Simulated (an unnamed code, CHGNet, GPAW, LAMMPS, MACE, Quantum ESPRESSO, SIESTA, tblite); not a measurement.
# GPAW runs on glassy 85GeO2-15Li2O (mol %) (78 atoms)

Aim: run glassy 85GeO2-15Li2O (mol %) (78 atoms) in GPAW and see how near its forces come to a plane-wave reference.

Calculated with GPAW 26.7.0; the method is named at each step.

## 1. Set-up

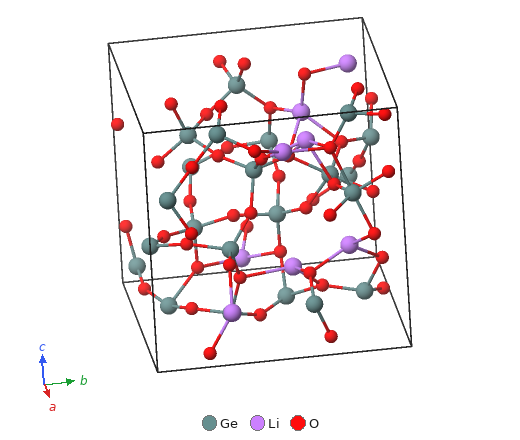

The starting structure, seen slightly off an axis (germanium teal, lithium purple, oxygen red). Bonds to atoms that aren't drawn are left out. Some periodic images of atoms are drawn too.

The cell holds 78 atoms: 22 Ge, 8 Li and 48 O. Its edges and angles: a = 10.276 Å, b = 10.276 Å, c = 10.276 Å, α = 90.0°, β = 90.0°, γ = 90.0°. 78 atoms (22 Ge, 8 Li, 48 O) placed at random at 3.6 g/cm³, melted at 4000 K for 10 ps at fixed volume with the Morse and Coulomb pair potential with partial charges (Pedone, Malavasi, Menziani, Cormack and Segre, J. Phys. Chem. B 110, 11780 (2006)). Quenched from 4000 K to 300 K at 30 K/ps and fixed volume, held 10 ps at zero pressure.

The yardstick, on the same geometry:

| Item | Value |
| --- | --- |
| method | Kohn-Sham DFT, PBE, SSSP efficiency 1.3.0 pseudopotentials, plane waves (Quantum ESPRESSO 7.5); sssp-pbe-1.3.0-efficiency, cutoffs 60/480 Ry, Γ point |
| r.m.s. force component | 1.166 eV/Å |
| longest force | 3.994 eV/Å |
| pressure | 7.34 GPa |
| gap (highest filled to lowest empty level) | 1.337 eV |
| time | 2.1 min on 4 MPI ranks of Arm Neoverse V2, shared host |
| CPU time | 8.2 min |

## 2. PBE, LCAO dzp, h 0.18 Å

Method: Kohn-Sham DFT, PBE, PAW, atomic orbitals (dzp).

run.py reads:

```python
import numpy as np
from ase.io import read
from gpaw import GPAW, FermiDirac

atoms = read("structure.xyz")
atoms.calc = GPAW(
    mode="lcao",
    basis="dzp",
    h=0.18,
    xc="PBE",
    kpts={"size": (1, 1, 1), "gamma": True},
    occupations=FermiDirac(0.05),
    maxiter=200,
    symmetry={"point_group": False},
    txt="gpaw.txt",
)
energy = atoms.get_potential_energy(force_consistent=True)
forces = atoms.get_forces()
print(f"energy {energy:.6f} eV")
print("forces (eV/A)")
for i, (a, f) in enumerate(zip(atoms, forces)):
    print(f"{i:4d} {a.symbol:2s} {f[0]:10.5f} {f[1]:10.5f} {f[2]:10.5f}")
print(f"Fermi level {atoms.calc.get_fermi_level():.4f} eV")
for k in range(len(atoms.calc.get_ibz_k_points())):
    for s in range(atoms.calc.get_number_of_spins()):
        e = atoms.calc.get_eigenvalues(kpt=k, spin=s)
        n = np.searchsorted(e, atoms.calc.get_fermi_level())
        print(f"k {k} spin {s} levels about the Fermi level:", np.round(e[max(n - 6, 0):n], 4).tolist(), "|", np.round(e[n:n + 6], 4).tolist())
```

structure.xyz reads:

```xyz
78
Lattice="10.27607 0.00000 0.00000 0.00000 10.27607 0.00000 0.00000 0.00000 10.27607" Properties=species:S:1:pos:R:3 pbc="T T T"
Ge 9.29152 3.08734 9.51780
Ge 2.52822 10.04208 6.12238
Ge 6.22925 3.56775 0.63660
Ge 4.03254 6.07922 0.28177
Ge 3.47866 2.57929 7.35232
Ge 3.18270 2.63191 3.25412
Ge 9.63618 6.54483 1.98534
Ge 8.78398 8.47601 9.66906
Ge 3.79834 1.35624 0.28239
Ge 3.46900 5.97636 3.60587
Ge 8.60775 8.47879 6.17366
Ge 5.80115 9.03863 0.84480
Ge 0.41022 0.56642 0.79845
Ge 5.79334 0.51719 3.68315
Ge 0.06484 3.00894 4.67458
Ge 10.02513 0.84675 7.19818
Ge 0.86483 6.12608 5.76488
Ge 1.58632 4.87260 8.55195
Ge 5.17092 8.00146 5.72459
Ge 7.30433 3.56621 3.77389
Ge 5.89651 4.85822 6.53291
Ge 0.25176 9.31855 3.68418
Li 7.43782 8.34674 3.51072
Li 9.86400 3.19678 2.06015
Li 6.86154 6.91549 7.94648
Li 8.89682 5.72583 8.33245
Li 3.08056 9.22349 9.57802
Li 6.32400 6.15773 2.39381
Li 2.00126 4.60337 1.30136
Li 3.15465 7.22418 7.73151
O 3.68705 7.39055 9.54852
O 1.53298 9.62888 4.75412
O 6.61799 3.96533 2.27060
O 8.15160 6.60885 2.76097
O 0.14325 0.24550 2.44283
O 2.58669 5.11902 9.81169
O 2.09324 3.54319 7.63286
O 3.77193 1.94475 8.87904
O 7.19407 9.08795 10.04815
O 6.79320 1.88227 4.00654
O 0.19144 5.10803 1.92933
O 6.62231 4.55312 4.97783
O 5.42597 9.66177 4.90960
O 4.75988 3.59621 6.84592
O 7.73274 3.47660 10.10210
O 0.39183 4.49146 5.46574
O 8.86969 9.93614 7.03007
O 9.96799 7.35191 5.84606
O 5.01575 6.38945 6.64430
O 8.62645 7.67561 8.20534
O 3.58070 8.71822 6.45080
O 4.48489 9.95422 0.37220
O 9.26480 7.17958 0.38597
O 0.26512 7.82060 2.82140
O 3.32914 6.02897 1.93108
O 8.94470 3.30725 3.75878
[... 18 atom lines left out ...]
O 1.55004 2.72110 3.78221
O 10.18903 1.70079 5.74073
O 1.46177 6.19061 7.39065
O 2.14420 6.29348 4.69308
```

The run is started by

```console
> OMP_NUM_THREADS=1 python run.py > output.txt
```

The log of the run:

```text
energy -431.872724 eV
forces (eV/A)
   0 Ge   -0.16454    0.07252    0.55771
   1 Ge    0.06900    0.71765   -1.76712
   2 Ge   -1.41621   -0.62386   -0.29547
   3 Ge    0.90302    1.99531    0.78026
   4 Ge    0.52451    1.83145    0.65140
   5 Ge    1.90195   -0.34344   -1.09178
   6 Ge   -0.29648    1.85158    0.43348
   7 Ge   -0.45094    1.50203    2.19523
   8 Ge   -0.95722    2.50793    1.47065
   9 Ge   -0.46058   -2.09723    2.75931
  10 Ge    2.83441   -0.83952   -0.59293
  11 Ge    2.81183   -1.46259    0.81016
  12 Ge    0.11909   -1.31381   -2.01722
  13 Ge    0.44584    1.07106    0.08383
  14 Ge    2.84660    0.49095    1.65067
  15 Ge    2.63365   -0.54276    0.05006
  16 Ge   -1.52313   -1.14023   -0.84667
  17 Ge   -1.45202    0.00148   -2.57911
  18 Ge   -0.49549    0.25486   -2.26821
  19 Ge   -3.94806   -1.50062    1.64900
  20 Ge    0.30866   -0.52408   -0.01539
  21 Ge   -1.50881   -2.12990   -0.35962
  22 Li    0.44140   -0.31488   -0.35330
  23 Li    0.32036    0.99522   -0.06569
[...]
70 O     0.34716    1.14727    2.33966
  71 O     1.51854    1.39484    1.19707
  72 O     0.97584   -2.17714    0.39255
  73 O     1.51325    1.49908   -0.62208
  74 O    -2.58702   -0.79596   -0.25786
  75 O    -0.09172   -0.29292   -1.93419
  76 O     1.19377    1.64593    2.34748
  77 O     1.55781    1.54175   -1.42509
Fermi level 3.4813 eV
k 0 spin 0 levels about the Fermi level: [2.0711, 2.0811, 2.2201, 2.3145, 2.6394, 2.9187] | [4.0437, 5.3422, 5.8109, 5.9907, 6.2199, 6.3518]
```

gpaw.txt:

```text
Input parameters:
  mode=LCAO(),
  basis={'default': 'dzp'},
  h=0.18,
  kpts=MonkhorstPack(size=(1, 1, 1), gamma=True),
  maxiter=200,
  occupations=Occupations(name='fermi-dirac', width=0.05, fixmagmom=False),
  symmetry=Symmetry(point_group=False),
  xc=XC(name='PBE')
Unit cell  # Å
| periodic |         x |         y |         z |   lengths |    angles |
|----------|-----------|-----------|-----------|-----------|-----------|
|      yes | 10.276070 |  0.000000 |  0.000000 | 10.276070 | 90.000000 |
|      yes |  0.000000 | 10.276070 |  0.000000 | 10.276070 | 90.000000 |
|      yes |  0.000000 |  0.000000 | 10.276070 | 10.276070 | 90.000000 |
Number of symmetries: 1
Symmetry operations  # r_c * U_cc + t_c -> r_c
|   | kind |            matrix            |
|---|------|------------------------------|
| 0 |  E   |  1, 0, 0,  0, 1, 0,  0, 0, 1 |
BZ-sampling:
  Number of BZ points: 1
  Number of IBZ points: 1
  Monkhorst-Pack size: [1, 1, 1]
  Monkhorst-Pack shift: [0, 0, 0]
[... lines left out ...]
eigensolver:
density mixing:
  MSR1-Mixer
occupation numbers:
  Fermi-Dirac:
    width: 0.0500  # eV
FastPoissonSolver using
    Stencil: 6*3+1=19 point O(h^6) finite-difference Laplacian
xc functional:
  name: PBE with 2 nearest neighbor stencil
interpolation: tri-quintic # 5. degree polynomial
convergence criteria:
- Maximum [total energy] change in last 3 cyles: 0.0005 eV / valence electron
- Maximum integral of absolute [dens]ity change: 0.0001 electrons / valence electron
- Maximum integral of absolute [eigenst]ate change: 4e-08 eV^2 / valence electron
maximum number of iterations: 200
SCF iterations
|iter     |      energy | eigst |  dens |
|---------|-------------|-------|-------|
|iter:   1| -493.991629 |      c|       |
|iter:   2| -479.051767 |      c| -0.73 |
|iter:   3| -432.650480 |      c| -0.78 |
|iter:   4| -432.017162 |      c| -1.41 |
|iter:   5| -431.934522 |      c| -1.72 |
|iter:   6| -431.874922c|      c| -2.27 |
|iter:   7| -431.873155c|      c| -2.82 |
|iter:   8| -431.872720c|      c| -3.28 |
|iter:   9| -431.872710c|      c| -3.74 |
|iter:  10| -431.872708c|      c| -4.20c|
Converged in 10 steps
Energy contributions relative to reference atoms: (reference = -1355731.245772)
Energy contributions:
  Kinetic:        1450.341412
  Coulomb:       -1273.777449
  Zero:             15.537391
  External:          0.000000
  Xc:             -623.974047
  Entropy:          -0.000032
  Spinorbit:         0.000000
  ----------------------------
  Free energy:    -431.872724
  Extrapolated:   -431.872708
dipole moment: (-5.332183, -5.078007, -52.462426)  # |e|*Ang
Fermi level: 3.481
Eigenvalues  # (at kpt = [0.000, 0.000, 0.000])
| band index |      eig [eV] | occ [0-2] |
|------------|---------------|-----------|
|          0 |       -18.393 |     2.000 |
|        ... |               |           |
|        184 |         1.940 |     2.000 |
|        185 |         2.017 |     2.000 |
[...]
|        199 |         6.943 |     0.000 |
|        ... |               |           |
|        234 |        10.690 |     0.000 |
Gap: 1.125 eV
Transition (v -> c):
  (s=0, k=0, n=191, [0.00, 0.00, 0.00]) -> (s=0, k=0, n=192, [0.00, 0.00, 0.00])
No difference between direct/indirect transitions
```

The job ended (1 thread of Arm Neoverse V2, shared host).

Banners, paths, timers and routine set-up lines are dropped from the logs unmarked, and long logs keep their key lines alone; longer cuts are marked.

Against the reference:

| Quantity | Value |
| --- | --- |
| r.m.s. force component | 1.583 eV/Å |
| r.m.s. difference of force components | 481.3 meV/Å |
| longest difference of force vectors | 1815 meV/Å |
| force difference over r.m.s. force | 41.26 % |
| slope of forces against the reference's | 1.336 |
| correlation of force components | 0.9843 |
| gap (highest filled to lowest empty level) | 1.125 eV |
| gap difference | -0.212 eV |

This run lies far from the reference in forces at the same functional. Basis and potentials both differ; the latter hold 384 valence electrons against the reference's 620.

Length of the force difference by element (eV/Å):

```
element  atoms  mean  most
     Ge     22  0.52   1.0
     Li      8  0.16  0.28
      O     48  0.94   1.8
```

Levels nearest the highest filled one (eV from it): -0.85, -0.84, -0.70, -0.60, -0.28, 0.00, 1.12, 2.42, 2.89, 3.07, 3.30, 3.43.

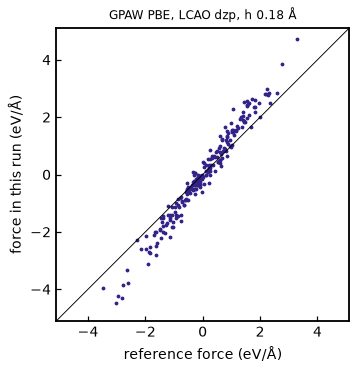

Force components against those of the reference; the line marks equality.

The surroundings of Li28, picked at random, nearest first, numbered as they follow in the input and with coordinates relative to it.

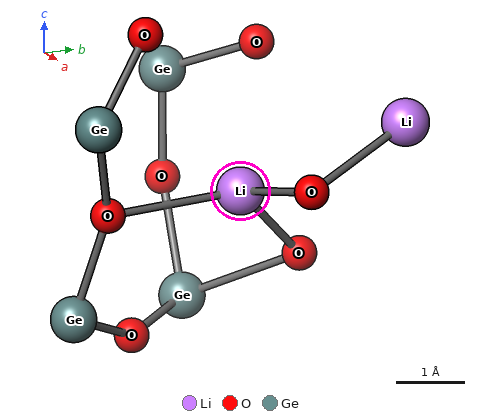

The atoms of the table, within 3.1 Å (arrows a, b, c point along x, y, z); some may hide others; the central atom is ringed.

```
atom      x      y      z  distance (Å)  bonds     Fx     Fy  Fz (eV/Å)
Li28   0.00   0.00   0.00          0.00      3   0.59   0.13      -0.05
 O34   1.83   0.45   0.37          1.92      3  -4.24  -0.05       2.19
 O59  -0.82   1.23  -1.24          1.93      2  -0.50  -2.80       0.64
 O33   0.29  -2.19  -0.12          2.22      3  -0.44   2.59      -0.33
 O70  -1.63   0.85   1.82          2.59      2   2.45   1.68      -0.45
Li23   1.11   2.19   1.12          2.70      3   0.44  -0.31      -0.35
 O60  -1.09  -1.31  -2.34          2.89      2   0.30   0.61      -1.42
 O55  -2.99  -0.13  -0.46          3.03      3  -1.60  -0.08      -2.72
 O42   0.30  -1.60   2.58          3.06      2  -0.02   1.34      -1.12
Ge20   0.98  -2.59   1.38          3.10      4  -3.95  -1.50       1.65
Ge10  -2.86  -0.18   1.21          3.11      4  -0.46  -2.10       2.76
 Ge4  -2.29  -0.08  -2.11          3.12      4   0.90   2.00       0.78
 Ge3  -0.09  -2.59  -1.76          3.13      4  -1.42  -0.62      -0.30
```

Atoms are counted from 1 here, from 0 in the log.

Forces lie 41 % from the reference's.

## 3. revPBE, LCAO dzp, h 0.18 Å

Method: Kohn-Sham DFT, revPBE, PAW, atomic orbitals (dzp).

Changes to run.py since step 2:

```diff
@@ -9,3 +9,3 @@
     h=0.18,
-    xc="PBE",
+    xc="revPBE",
     kpts={"size": (1, 1, 1), "gamma": True},
```

structure.xyz is that of step 2.

The log of the run:

```text
energy -408.388664 eV
forces (eV/A)
   0 Ge   -0.18072    0.07819    0.56242
   1 Ge    0.09810    0.71826   -1.79805
   2 Ge   -1.42839   -0.64557   -0.31588
   3 Ge    0.91899    2.03746    0.78130
   4 Ge    0.54810    1.83918    0.64304
   5 Ge    1.92881   -0.37223   -1.08505
[...]
75 O    -0.11724   -0.31389   -1.97128
  76 O     1.19017    1.73978    2.40212
  77 O     1.57744    1.57980   -1.44062
Fermi level 3.6531 eV
k 0 spin 0 levels about the Fermi level: [2.2035, 2.2243, 2.3577, 2.452, 2.7916, 3.0664] | [4.2395, 5.5222, 5.9914, 6.1746, 6.4037, 6.5426]
```

gpaw.txt:

```text
Input parameters:
  mode=LCAO(),
  basis={'default': 'dzp'},
  h=0.18,
  kpts=MonkhorstPack(size=(1, 1, 1), gamma=True),
  maxiter=200,
  occupations=Occupations(name='fermi-dirac', width=0.05, fixmagmom=False),
[... lines left out ...]
  Fermi-Dirac:
[... lines left out ...]
convergence criteria:
- Maximum [total energy] change in last 3 cyles: 0.0005 eV / valence electron
[... lines left out ...]
Converged in 10 steps
[... lines left out ...]
  Free energy:    -408.388664
[... lines left out ...]
Fermi level: 3.653
[... lines left out ...]
|        ... |               |           |
|        234 |        10.951 |     0.000 |
Gap: 1.173 eV
Transition (v -> c):
  (s=0, k=0, n=191, [0.00, 0.00, 0.00]) -> (s=0, k=0, n=192, [0.00, 0.00, 0.00])
No difference between direct/indirect transitions
```

Hardware: 1 thread.

Against the reference:

| Property | Result |
| --- | --- |
| r.m.s. force component | 1.611 eV/Å |
| r.m.s. difference of force components | 512.8 meV/Å |
| longest difference of force vectors | 1852 meV/Å |
| force difference over r.m.s. force | 43.96 % |
| slope of forces against the reference's | 1.357 |
| correlation of force components | 0.9827 |
| gap (highest filled to lowest empty level) | 1.173 eV |
| gap difference | -0.1639 eV |

Against the first run (41 %), the force difference from the reference is 44 %; the model has changed, so this is no error of the program alone.

## 4. PBE, LCAO dzp, h 0.18 Å, other mixer settings

Method: Kohn-Sham DFT, PBE, PAW, atomic orbitals (dzp).

Changes to run.py since step 3:

```diff
@@ -2,3 +2,4 @@
 from ase.io import read
-from gpaw import GPAW, FermiDirac
+from gpaw import GPAW, FermiDirac, Mixer
+from ase.parallel import parprint as print
 
@@ -9,5 +10,6 @@
     h=0.18,
-    xc="revPBE",
+    xc="PBE",
     kpts={"size": (1, 1, 1), "gamma": True},
     occupations=FermiDirac(0.05),
+    mixer=Mixer(0.1, 5, 50),
     maxiter=200,
```

structure.xyz is that of step 3.

The run is started by

```console
> OMP_NUM_THREADS=1 mpirun -np 2 gpaw python run.py > output.txt
```

The log of the run:

```text
energy -431.872724 eV
forces (eV/A)
   0 Ge   -0.16552    0.07476    0.55851
   1 Ge    0.06880    0.71692   -1.76470
   2 Ge   -1.41549   -0.62183   -0.29572
   3 Ge    0.90276    1.99442    0.78080
   4 Ge    0.52468    1.83128    0.65184
   5 Ge    1.90063   -0.34176   -1.09360
[...]
75 O    -0.09275   -0.29319   -1.93450
  76 O     1.19456    1.64911    2.34967
  77 O     1.55650    1.54222   -1.42552
Fermi level 3.4816 eV
k 0 spin 0 levels about the Fermi level: [2.0715, 2.082, 2.2206, 2.3148, 2.6401, 2.9195] | [4.0434, 5.3419, 5.8105, 5.9905, 6.2197, 6.3516]
```

gpaw.txt:

```text
Input parameters:
  mode=LCAO(),
  basis={'default': 'dzp'},
  h=0.18,
  kpts=MonkhorstPack(size=(1, 1, 1), gamma=True),
  maxiter=200,
[... lines left out ...]
  occupations=Occupations(name='fermi-dirac', width=0.05, fixmagmom=False),
[... lines left out ...]
  Fermi-Dirac:
[... lines left out ...]
convergence criteria:
- Maximum [total energy] change in last 3 cyles: 0.0005 eV / valence electron
[... lines left out ...]
Converged in 14 steps
[... lines left out ...]
  Free energy:    -431.872724
[... lines left out ...]
Fermi level: 3.482
[... lines left out ...]
|        ... |               |           |
|        184 |         1.940 |     2.000 |
|        185 |         2.017 |     2.000 |
[...]
|        199 |         6.943 |     0.000 |
|        ... |               |           |
|        234 |        10.690 |     0.000 |
Gap: 1.124 eV
Transition (v -> c):
  (s=0, k=0, n=191, [0.00, 0.00, 0.00]) -> (s=0, k=0, n=192, [0.00, 0.00, 0.00])
No difference between direct/indirect transitions
```

The job ended (2 MPI ranks).

Numbers from this run, and their distance from the reference:

```yaml
r_m_s_force_component: 1.584 eV/Å
r_m_s_difference_of_force_components: 481.9 meV/Å
longest_difference_of_force_vectors: 1816 meV/Å
force_difference_over_r_m_s_force: 41.32 %
slope_of_forces_against_the_reference_s: 1.337
correlation_of_force_components: 0.9843
spacing_of_highest_filled_and_lowest_empty_level: 1.124 eV
gap_difference: -0.2131 eV
energy_less_the_same_level_run_s: 0 meV/atom
r_m_s_force_difference_from_the_same_level_run: 1.521 meV/Å
```

This run lies far from the reference in forces at the same functional. Basis and potentials both differ; the latter hold 384 valence electrons against the reference's 620.

Against the first run (41 %), the force difference from the reference is 41 % (14 SCF steps against 10): another solver or mixer reaches the same state.

(Continued in part 2 of 2.)

[Also dropped from logs without a mark: logging warnings of Python, and SIESTA's first energy breakdown and zero terms.]

[Logs are printed without paths, hosts, clocks, repeated set-up lines and the standing remarks that a program may print on its own settings, such as how far it seeks lower states.]

[Hosts, paths, dates, database ids (printed as entryN), source tags and the programs' standing remarks are cut or masked in the printed files.]
